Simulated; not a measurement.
**Run report: Ga23Sb24Mo, geometry relaxation (part 1 of 3)**

Ga23Sb24Mo (defect cell, 48 atoms in the cell), computed with DFT PBE, scalar-relativistic, plane waves, PAW, spin-polarised.

The structure derives from a Materials Project entry.

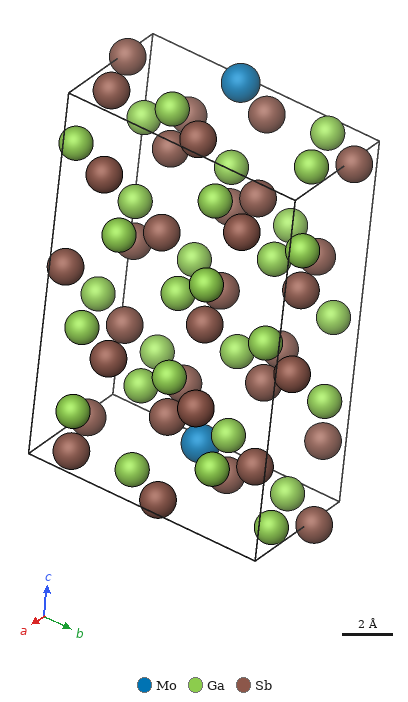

**Figure 1.** The starting structure (spheres-only view of the cell of the calculation, seen slightly off an axis). An atom can appear more than once, as a periodic image.

Input file
```yaml
crystal:
  lattice:
    - [6.480779, -3.741679, 7.132965]
    - [-6.480779, 3.741679, 7.132965]
    - [-6.480779, -11.225038, -7.132964]
  atoms:
    - { symbol: Mo, position: [0.0883958713, 0.4199965744, 0.0031743935], spin: 0.5 }
    - { symbol: Ga, position: [0.583675, 0.917008, 0.0] }
    - { symbol: Ga, position: [0.750341, 0.583674, 0.833333] }
    - { symbol: Ga, position: [0.250341, 0.083674, 0.833333] }
    - { symbol: Ga, position: [0.417009, 0.750342, 0.666667] }
    - { symbol: Ga, position: [0.917009, 0.250342, 0.666667] }
    - { symbol: Ga, position: [0.083675, 0.917008, 0.5] }
    - { symbol: Ga, position: [0.583675, 0.417008, 0.5] }
    - { symbol: Ga, position: [0.750341, 0.083674, 0.333333] }
    - { symbol: Ga, position: [0.250341, 0.583674, 0.333333] }
    - { symbol: Ga, position: [0.417009, 0.250342, 0.166667] }
    - { symbol: Ga, position: [0.917009, 0.750342, 0.166667] }
    - { symbol: Ga, position: [0.167008, 0.833675, 0.0] }
    - { symbol: Ga, position: [0.667008, 0.333675, 0.0] }
    - { symbol: Ga, position: [0.833674, 0.000341, 0.833333] }
    - { symbol: Ga, position: [0.333674, 0.500341, 0.833333] }
    - { symbol: Ga, position: [0.500342, 0.167009, 0.666667] }
    - { symbol: Ga, position: [0.000342, 0.667009, 0.666667] }
    - { symbol: Ga, position: [0.167008, 0.333675, 0.5] }
    - { symbol: Ga, position: [0.667008, 0.833675, 0.5] }
    - { symbol: Ga, position: [0.833674, 0.500341, 0.333333] }
    - { symbol: Ga, position: [0.333674, 0.000341, 0.333333] }
    - { symbol: Ga, position: [0.500342, 0.667009, 0.166667] }
    - { symbol: Ga, position: [0.000342, 0.167009, 0.166667] }
    - { symbol: Sb, position: [0.2714479006, 0.6036834749, 0.0002046943], spin: 0.5 }
    - { symbol: Sb, position: [0.770442, 0.103775, 0.0] }
    - { symbol: Sb, position: [0.937108, 0.770441, 0.833333] }
    - { symbol: Sb, position: [0.437108, 0.270441, 0.833333] }
    - { symbol: Sb, position: [0.603776, 0.937109, 0.666667] }
    - { symbol: Sb, position: [0.103776, 0.437109, 0.666667] }
    - { symbol: Sb, position: [0.270442, 0.103775, 0.5] }
    - { symbol: Sb, position: [0.770442, 0.603775, 0.5] }
    - { symbol: Sb, position: [0.937108, 0.270441, 0.333333] }
    - { symbol: Sb, position: [0.437108, 0.770441, 0.333333] }
    - { symbol: Sb, position: [0.603776, 0.437109, 0.166667] }
    - { symbol: Sb, position: [0.103776, 0.937109, 0.166667] }
    - { symbol: Sb, position: [0.353775, 0.020442, 0.0] }
    - { symbol: Sb, position: [0.8538822325, 0.516840197, 0.0014092397], spin: 0.5 }
    - { symbol: Sb, position: [0.02337785, 0.1952310458, 0.8355684866], spin: 0.5 }
    - { symbol: Sb, position: [0.520441, 0.687108, 0.833333] }
    - { symbol: Sb, position: [0.687109, 0.353776, 0.666667] }
    - { symbol: Sb, position: [0.187109, 0.853776, 0.666667] }
    - { symbol: Sb, position: [0.353775, 0.520442, 0.5] }
    - { symbol: Sb, position: [0.853775, 0.020442, 0.5] }
    - { symbol: Sb, position: [0.020441, 0.687108, 0.333333] }
    - { symbol: Sb, position: [0.520441, 0.187108, 0.333333] }
    - { symbol: Sb, position: [0.687109, 0.853776, 0.166667] }
    - { symbol: Sb, position: [0.1904106654, 0.3532268682, 0.1664308876], spin: 0.5 }
magnetization:
  spin_polarized: true
basis:
  ecutwfc: 420
  fft_grid_basis: typed
kpoints:
  mp_grid: { grid: [1, 1, 1] }
hamiltonian:
  xc: pbe
  pseudopotentials: { kind: paw }
scf:
  occupations: { method: gaussian, width: 0.05 }
output:
  forces: true
  stress: false
  eigenvalues: false
  bader: false
  write_density: false
  volumetric_format: npy
  populations: true
relax:
  adjacent_minimum: "off"
  max_steps: 30
  f_tol: 0.05
```

Machine: 8 threads of Arm Neoverse V2, 24 GiB of memory available, shared host.

Launched with:
```bash
dft run input.yaml --threads 8 --pin off --max-ram 16384MiB --backend cpu --events-out ev --progress --plain --runs-dir out
```

Output
```
settings of this run that can trade accuracy for cost: output.eigenvalues: false. Do not mix this run's numbers with those of runs without the same settings; the input reference describes each key
Engine: dft, aarch64-unknown-linux-gnu
Pseudopotentials: kind: paw
Pseudopotential: Mo, paw, valence charge 14, recommended cutoff 420 eV (normal), Mo.paw
Pseudopotential: Ga, paw, valence charge 13, recommended cutoff 420 eV (normal), Ga.paw
Pseudopotential: Sb, paw, valence charge 15, recommended cutoff 420 eV (normal), Sb.paw
Functional definition: PBE
  parameter kappa = 0.804
  parameter beta = 0.06672455060314922
  exchange = pbe_x(kappa = kappa, mu = beta*pi^2/3)
  correlation = pbe_c(beta = beta)
Crystal: 48 atoms, lattice volume = 1383.738 Å³
Basis set: ecut = 420 eV, 27057 PW (Γ), exchange–correlation on 144×144×200 points (8 copies of the dense FFT grid, shifted against one another)
Bands: 406, of which v1, the nominal top of the filled ones, is band 337 counted from 1 (336 counted from 0)
Symmetry: 1 space group operations
Space group: P1 (ITA 1), of the structure as read, at distance tolerance 1.1e-4 Å
Magnetic group: BNS 1.1 (UNI 1), of the structure as read, at distance tolerance 1.1e-4 Å
k-points: 1
Non-local potential: Mo, projectors of the file, l = 0: 3, l = 1: 2, l = 2: 2, l = 3: 1
Non-local potential: Ga, projectors of the file, l = 0: 2, l = 1: 2, l = 2: 3, l = 3: 1
Non-local potential: Sb, projectors of the file, l = 0: 2, l = 1: 2, l = 2: 2, l = 3: 2
PAW form: soft (Blöchl's): semilocal exchange-correlation on the pseudo side does not see the compensation charge
PAW one-centre angular grid: Mo, 590 points (default); XC on 64 Gauss nodes
PAW one-centre angular grid: Ga, 590 points (default); XC on 64 Gauss nodes
PAW one-centre angular grid: Sb, 590 points (default); XC on 64 Gauss nodes
Initial density: superposition of atomic densities (chi_scale 0.1, normalization cell)
Starting moments: Σ|m| = 2.5 μB on 5 of 48 sites
Initial wavefunctions: pseudopotential atomic-orbital guess
Functional: x = pbe(κ = 0.804, μ = 0.2195149727645171), c = pbe(β = 0.06672455060314922)
iter 1 solved again at ethr=1.29e-3 eV; its pass at ethr=3.10e-3 eV (dr2=8.70e0 eV) is discarded
SCF iter   1: F=—  HF=-247596.233198 eV  |F-HF|=—  |Δ(HF+E_count)|=         —  Δρ=1.38e-2 (↑1.34e-2 ↓1.38e-2)  dr2=8.72e0  dr2_m=8.86e-2  M=1.450 μB ∫|m|=1.537 μB  β_m=0.30  ethr=1.29e-3  ⟨swp⟩=2.0  Hψ=3890  notcnv=0
Mixer restart at iter 1: flushing history
preconditioner: auto → Kerker (q_TF=auto, 2.419 Å⁻¹)  [metal: Δε(μ)=0.029 eV  Ē_g=13.165 eV  σ=0.050 eV  W_gap=0.30  n_scr=316 (ndim 8)  ℏωp=20.6 eV  f_vac=0.020  D(μ)=30.21/eV (n_scr^D=192)]
spin=Collinear: Kerker preconditioning applied to the charge; magnetization (m = ρ↑ − ρ↓) channel mixes plain (no charge-response kernel on spin).
SCF iter   2: F=—  HF=-247596.454766 eV  |F-HF|=—  |Δ(HF+E_count)|=   2.22e-1  Δρ=1.09e-2 (↑1.06e-2 ↓1.09e-2)  dr2=5.54e0  dr2_m=5.81e-2  M=1.411 μB ∫|m|=1.491 μB  β_m=0.65  ethr=1.29e-3  ⟨swp⟩=2.0  Hψ=896  notcnv=0
SCF iter   3: F=—  HF=-247597.143310 eV  |F-HF|=—  |Δ(HF+E_count)|=   6.89e-1  Δρ=3.00e-3 (↑2.95e-3 ↓3.00e-3)  dr2=9.97e-1  dr2_m=9.09e-3  M=1.258 μB ∫|m|=1.399 μB  β_m=0.62  ethr=8.24e-4  ⟨swp⟩=2.0  Hψ=1625  notcnv=0  defer=59
SCF iter   4: F=—  HF=-247596.959163 eV  |F-HF|=—  |Δ(HF+E_count)|=   1.84e-1  Δρ=1.43e-3 (↑1.43e-3 ↓1.34e-3)  dr2=3.46e-1  dr2_m=4.05e-3  M=1.343 μB ∫|m|=1.546 μB  β_m=0.74  ethr=1.48e-4  ⟨swp⟩=2.0  Hψ=1440  notcnv=0  defer=59
SCF iter   5: F=—  HF=-247597.016462 eV  |F-HF|=—  |Δ(HF+E_count)|=   5.73e-2  Δρ=1.39e-3 (↑7.65e-4 ↓1.39e-3)  dr2=8.78e-2  dr2_m=7.03e-3  M=1.566 μB ∫|m|=1.796 μB  β_m=0.87  ethr=5.15e-5  ⟨swp⟩=2.0  Hψ=929  notcnv=0  defer=67
SCF iter   6: F=—  HF=-247597.118530 eV  |F-HF|=—  |Δ(HF+E_count)|=         —  Δρ=2.89e-3 (↑1.84e-3 ↓2.89e-3)  dr2=1.16e-1  dr2_m=6.06e-2  M=2.068 μB ∫|m|=2.460 μB  β_m=0.87  ethr=1.30e-5  ⟨swp⟩=2.0  Hψ=1506  notcnv=0  defer=118
SCF iter   7: F=—  HF=-247597.129650 eV  |F-HF|=—  |Δ(HF+E_count)|=   1.11e-2  Δρ=1.22e-3 (↑9.00e-4 ↓1.22e-3)  dr2=4.16e-2  dr2_m=1.07e-2  M=2.186 μB ∫|m|=2.686 μB  β_m=0.94  ethr=1.30e-5  ⟨swp⟩=2.5  Hψ=1568  notcnv=0  defer=118
SCF iter   8: F=—  HF=-247597.137166 eV  |F-HF|=—  |Δ(HF+E_count)|=   7.52e-3  Δρ=2.62e-4 (↑2.01e-4 ↓2.62e-4)  dr2=4.99e-3  dr2_m=1.33e-4  M=2.234 μB ∫|m|=2.846 μB  β_m=0.97  ethr=6.18e-6  ⟨swp⟩=2.0  Hψ=1501  notcnv=0  defer=118
SCF iter   9: F=—  HF=-247597.139907 eV  |F-HF|=—  |Δ(HF+E_count)|=   2.74e-3  Δρ=1.85e-4 (↑1.73e-4 ↓1.85e-4)  dr2=1.82e-3  dr2_m=3.46e-5  M=2.246 μB ∫|m|=2.865 μB  β_m=0.77  ethr=7.42e-7  ⟨swp⟩=2.0  Hψ=1484  notcnv=0  defer=118
SCF iter  10: F=—  HF=-247597.139105 eV  |F-HF|=—  |Δ(HF+E_count)|=   8.02e-4  Δρ=6.58e-5 (↑4.40e-5 ↓6.58e-5)  dr2=4.09e-4  dr2_m=9.41e-6  M=2.248 μB ∫|m|=2.869 μB  β_m=0.88  ethr=2.70e-7  ⟨swp⟩=2.0  Hψ=1486  notcnv=0  defer=118
SCF iter  11: F=—  HF=-247597.139351 eV  |F-HF|=—  |Δ(HF+E_count)|=   2.46e-4  Δρ=2.51e-5 (↑2.51e-5 ↓1.90e-5)  dr2=7.34e-5  dr2_m=1.05e-6  M=2.254 μB ∫|m|=2.876 μB  β_m=0.94  ethr=6.08e-8  ⟨swp⟩=2.0  Hψ=1487  notcnv=0  defer=118
SCF iter  12: F=-247597.139343 eV  HF=-247597.139382 eV  |F-HF|=3.93e-5  |Δ(HF+E_count)|=   3.15e-5  Δρ=1.72e-5 (↑1.72e-5 ↓1.62e-5)  dr2=4.57e-5  dr2_m=9.73e-8  M=2.255 μB ∫|m|=2.875 μB  ethr=9.29e-9  ⟨swp⟩=2.0  Hψ=2475  notcnv=0
SCF 1 converged in 12 iterations: F = -247597.139343 eV  dr2 = 4.57e-5
  greatest PAW one-centre occupation: 0.999 electrons in one spin orbital (limit 2), on the Mo atom at site 0 (counted from 0), in its partial waves of l = 0
relax step   1: F+E_penalty+E_count = -247597.13934304 eV  Δ(F+E_penalty+E_count) = +0.000e0 eV  max|allowed force component| = 5.874e-1 eV/Å  Δτ_max = 0.0000 Å  (12 SCF iters, dr2 threshold 6.25e-5 eV, accepted)
Initial density: handed on by an earlier stage of this run
Starting moments: Σ|m| = 2.5 μB on 5 of 48 sites; this step starts from the density that it was given
Initial wavefunctions: those handed on with the density
iter 1 solved again at ethr=1.35e-5 eV; its pass at ethr=3.10e-3 eV (dr2=9.06e-2 eV) is discarded
SCF iter   1: F=—  HF=-247597.118736 eV  |F-HF|=—  |Δ(HF+E_count)|=         —  Δρ=3.08e-3 (↑2.36e-3 ↓3.08e-3)  dr2=9.76e-2  dr2_m=5.95e-2  M=2.207 μB ∫|m|=2.774 μB  β_m=0.65  ethr=1.35e-5  ⟨swp⟩=2.0  Hψ=2589  notcnv=0  defer=118
preconditioner: auto → Kerker (q_TF=auto, 2.231 Å⁻¹)  [metal: Δε(μ)=0.019 eV  Ē_g=13.439 eV  σ=0.050 eV  W_gap=0.21  n_scr=264 (ndim 8)  ℏωp=20.6 eV  f_vac=0.076  D(μ)=21.96/eV (n_scr^D=108)]
spin=Collinear: Kerker preconditioning applied to the charge; magnetization (m = ρ↑ − ρ↓) channel mixes plain (no charge-response kernel on spin).
SCF iter   2: F=—  HF=-247597.164571 eV  |F-HF|=—  |Δ(HF+E_count)|=   4.58e-2  Δρ=1.29e-3 (↑1.00e-3 ↓1.29e-3)  dr2=3.33e-2  dr2_m=9.93e-3  M=2.210 μB ∫|m|=2.760 μB  β_m=0.65  ethr=1.35e-5  ⟨swp⟩=2.0  Hψ=1501  notcnv=0  defer=118
SCF iter   3: F=—  HF=-247597.178880 eV  |F-HF|=—  |Δ(HF+E_count)|=   1.43e-2  Δρ=2.41e-4 (↑1.66e-4 ↓2.41e-4)  dr2=1.14e-2  dr2_m=9.86e-5  M=2.211 μB ∫|m|=2.744 μB  β_m=0.82  ethr=4.95e-6  ⟨swp⟩=2.5  Hψ=1499  notcnv=0  defer=118
SCF iter   4: F=—  HF=-247597.177879 eV  |F-HF|=—  |Δ(HF+E_count)|=   1.00e-3  Δρ=1.06e-4 (↑9.98e-5 ↓1.06e-4)  dr2=2.45e-3  dr2_m=7.81e-6  M=2.212 μB ∫|m|=2.734 μB  β_m=0.80  ethr=1.70e-6  ⟨swp⟩=2.0  Hψ=1485  notcnv=0  defer=118
SCF iter   5: F=—  HF=-247597.177325 eV  |F-HF|=—  |Δ(HF+E_count)|=   5.54e-4  Δρ=8.15e-5 (↑8.15e-5 ↓8.12e-5)  dr2=5.34e-4  dr2_m=2.34e-6  M=2.214 μB ∫|m|=2.732 μB  β_m=0.68  ethr=3.64e-7  ⟨swp⟩=2.0  Hψ=1238  notcnv=0  defer=118
SCF iter   6: F=—  HF=-247597.177559 eV  |F-HF|=—  |Δ(HF+E_count)|=   2.34e-4  Δρ=4.26e-5 (↑3.75e-5 ↓4.26e-5)  dr2=2.70e-4  dr2_m=6.72e-7  M=2.214 μB ∫|m|=2.733 μB  β_m=0.84  ethr=7.94e-8  ⟨swp⟩=2.0  Hψ=1487  notcnv=0  defer=118
SCF iter   7: F=—  HF=-247597.177947 eV  |F-HF|=—  |Δ(HF+E_count)|=   3.89e-4  Δρ=2.34e-5 (↑2.12e-5 ↓2.34e-5)  dr2=1.12e-4  dr2_m=3.62e-7  M=2.216 μB ∫|m|=2.735 μB  β_m=0.92  ethr=4.01e-8  ⟨swp⟩=2.5  Hψ=1490  notcnv=0  defer=118
SCF iter   8: F=—  HF=-247597.177941 eV  |F-HF|=—  |Δ(HF+E_count)|=   6.09e-6  Δρ=9.57e-6 (↑9.39e-6 ↓9.57e-6)  dr2=1.79e-5  dr2_m=3.39e-8  M=2.217 μB ∫|m|=2.736 μB  β_m=0.96  ethr=1.66e-8  ⟨swp⟩=3.0  Hψ=1535  notcnv=0  defer=118
SCF iter   9: F=—  HF=-247597.177958 eV  |F-HF|=—  |Δ(HF+E_count)|=   1.68e-5  Δρ=6.11e-6 (↑6.10e-6 ↓6.11e-6)  dr2=5.64e-6  dr2_m=7.61e-9  M=2.217 μB ∫|m|=2.736 μB  β_m=0.86  ethr=2.65e-9  ⟨swp⟩=2.5  Hψ=1489  notcnv=0  defer=118
SCF iter  10: F=—  HF=-247597.177959 eV  |F-HF|=—  |Δ(HF+E_count)|=   1.02e-6  Δρ=3.97e-6 (↑3.97e-6 ↓3.76e-6)  dr2=1.92e-6  dr2_m=5.95e-9  M=2.217 μB ∫|m|=2.736 μB  β_m=0.74  ethr=8.38e-10  ⟨swp⟩=2.0  Hψ=1238  notcnv=0  defer=118
SCF iter  11: F=-247597.177956 eV  HF=-247597.177960 eV  |F-HF|=4.56e-6  |Δ(HF+E_count)|=   1.29e-6  Δρ=4.76e-6 (↑4.76e-6 ↓4.25e-6)  dr2=4.95e-6  dr2_m=5.24e-9  M=2.217 μB ∫|m|=2.736 μB  ethr=2.86e-10  ⟨swp⟩=1.0  Hψ=2309  notcnv=0
SCF 2 converged in 11 iterations: F = -247597.177956 eV  dr2 = 4.95e-6
relax step   2: F+E_penalty+E_count = -247597.17795580 eV  Δ(F+E_penalty+E_count) = -3.861e-2 eV  max|allowed force component| = 5.464e-1 eV/Å  Δτ_max = 0.1263 Å  (11 SCF iters, dr2 threshold 2.16e-5 eV, accepted)
SCF iter   1: F=—  HF=-247597.192067 eV  |F-HF|=—  |Δ(HF+E_count)|=         —  Δρ=2.29e-3 (↑1.88e-3 ↓2.29e-3)  dr2=5.18e-2  dr2_m=3.25e-2  M=2.208 μB ∫|m|=2.770 μB  β_m=0.65  ethr=9.09e-5  ⟨swp⟩=6.5  Hψ=2046  notcnv=0  defer=118
preconditioner: auto → Kerker (q_TF=auto, 2.231 Å⁻¹)  [metal: Δε(μ)=0.019 eV  Ē_g=13.442 eV  σ=0.050 eV  W_gap=0.21  n_scr=264 (ndim 8)  ℏωp=20.6 eV  f_vac=0.075  D(μ)=21.81/eV (n_scr^D=108)]
spin=Collinear: Kerker preconditioning applied to the charge; magnetization (m = ρ↑ − ρ↓) channel mixes plain (no charge-response kernel on spin).
SCF iter   2: F=—  HF=-247597.222068 eV  |F-HF|=—  |Δ(HF+E_count)|=   3.00e-2  Δρ=9.81e-4 (↑7.95e-4 ↓9.81e-4)  dr2=1.45e-2  dr2_m=5.72e-3  M=2.198 μB ∫|m|=2.763 μB  β_m=0.65  ethr=7.70e-6  ⟨swp⟩=2.5  Hψ=1619  notcnv=0  defer=118
SCF iter   3: F=—  HF=-247597.230502 eV  |F-HF|=—  |Δ(HF+E_count)|=   8.43e-3  Δρ=1.36e-4 (↑1.17e-4 ↓1.36e-4)  dr2=3.19e-3  dr2_m=3.90e-5  M=2.187 μB ∫|m|=2.757 μB  β_m=0.82  ethr=2.16e-6  ⟨swp⟩=2.5  Hψ=1499  notcnv=0  defer=118
SCF iter   4: F=—  HF=-247597.230435 eV  |F-HF|=—  |Δ(HF+E_count)|=   6.66e-5  Δρ=5.80e-5 (↑5.42e-5 ↓5.80e-5)  dr2=7.54e-4  dr2_m=2.45e-6  M=2.181 μB ∫|m|=2.754 μB  β_m=0.80  ethr=4.74e-7  ⟨swp⟩=2.0  Hψ=1484  notcnv=0  defer=118
SCF iter   5: F=—  HF=-247597.230328 eV  |F-HF|=—  |Δ(HF+E_count)|=   1.07e-4  Δρ=4.29e-5 (↑4.29e-5 ↓4.05e-5)  dr2=1.89e-4  dr2_m=7.84e-7  M=2.178 μB ∫|m|=2.752 μB  β_m=0.68  ethr=1.12e-7  ⟨swp⟩=2.0  Hψ=1238  notcnv=0  defer=118
SCF iter   6: F=—  HF=-247597.230328 eV  |F-HF|=—  |Δ(HF+E_count)|=   6.75e-7  Δρ=2.09e-5 (↑2.09e-5 ↓2.04e-5)  dr2=7.75e-5  dr2_m=2.84e-7  M=2.177 μB ∫|m|=2.751 μB  β_m=0.84  ethr=2.80e-8  ⟨swp⟩=2.0  Hψ=1484  notcnv=0  defer=118
SCF iter   7: F=—  HF=-247597.230415 eV  |F-HF|=—  |Δ(HF+E_count)|=   8.77e-5  Δρ=1.40e-5 (↑1.25e-5 ↓1.40e-5)  dr2=4.72e-5  dr2_m=1.00e-7  M=2.176 μB ∫|m|=2.751 μB  β_m=0.92  ethr=1.15e-8  ⟨swp⟩=2.5  Hψ=1488  notcnv=0  defer=118
SCF iter   8: F=—  HF=-247597.230413 eV  |F-HF|=—  |Δ(HF+E_count)|=   1.81e-6  Δρ=6.25e-6 (↑6.25e-6 ↓5.72e-6)  dr2=7.17e-6  dr2_m=2.16e-8  M=2.176 μB ∫|m|=2.750 μB  β_m=0.96  ethr=7.02e-9  ⟨swp⟩=3.0  Hψ=1492  notcnv=0  defer=118
SCF iter   9: F=—  HF=-247597.230419 eV  |F-HF|=—  |Δ(HF+E_count)|=   5.70e-6  Δρ=5.26e-6 (↑5.16e-6 ↓5.26e-6)  dr2=3.28e-6  dr2_m=3.12e-9  M=2.175 μB ∫|m|=2.750 μB  β_m=0.80  ethr=1.06e-9  ⟨swp⟩=2.0  Hψ=1486  notcnv=0  defer=118
SCF iter  10: F=—  HF=-247597.230420 eV  |F-HF|=—  |Δ(HF+E_count)|=   3.89e-7  Δρ=2.53e-6 (↑2.39e-6 ↓2.53e-6)  dr2=1.14e-6  dr2_m=3.08e-9  M=2.175 μB ∫|m|=2.750 μB  β_m=0.79  ethr=4.88e-10  ⟨swp⟩=2.0  Hψ=1238  notcnv=0  defer=118
SCF iter  11: F=-247597.230418 eV  HF=-247597.230421 eV  |F-HF|=2.22e-6  |Δ(HF+E_count)|=   1.03e-6  Δρ=3.21e-6 (↑3.21e-6 ↓3.09e-6)  dr2=2.42e-6  dr2_m=2.61e-9  M=2.175 μB ∫|m|=2.750 μB  ethr=1.70e-10  ⟨swp⟩=1.0  Hψ=2308  notcnv=0
SCF 3 converged in 11 iterations: F = -247597.230418 eV  dr2 = 2.42e-6
relax step   3: F+E_penalty+E_count = -247597.23041833 eV  Δ(F+E_penalty+E_count) = -5.246e-2 eV  max|allowed force component| = 1.135e-1 eV/Å  Δτ_max = 0.1045 Å  (11 SCF iters, dr2 threshold 1.87e-5 eV, accepted)
```

The run behind this (48 atoms in its input) needed 93 s (wall time) on 8 threads of Arm Neoverse V2. The machine was shared with other jobs. The program was a development build.
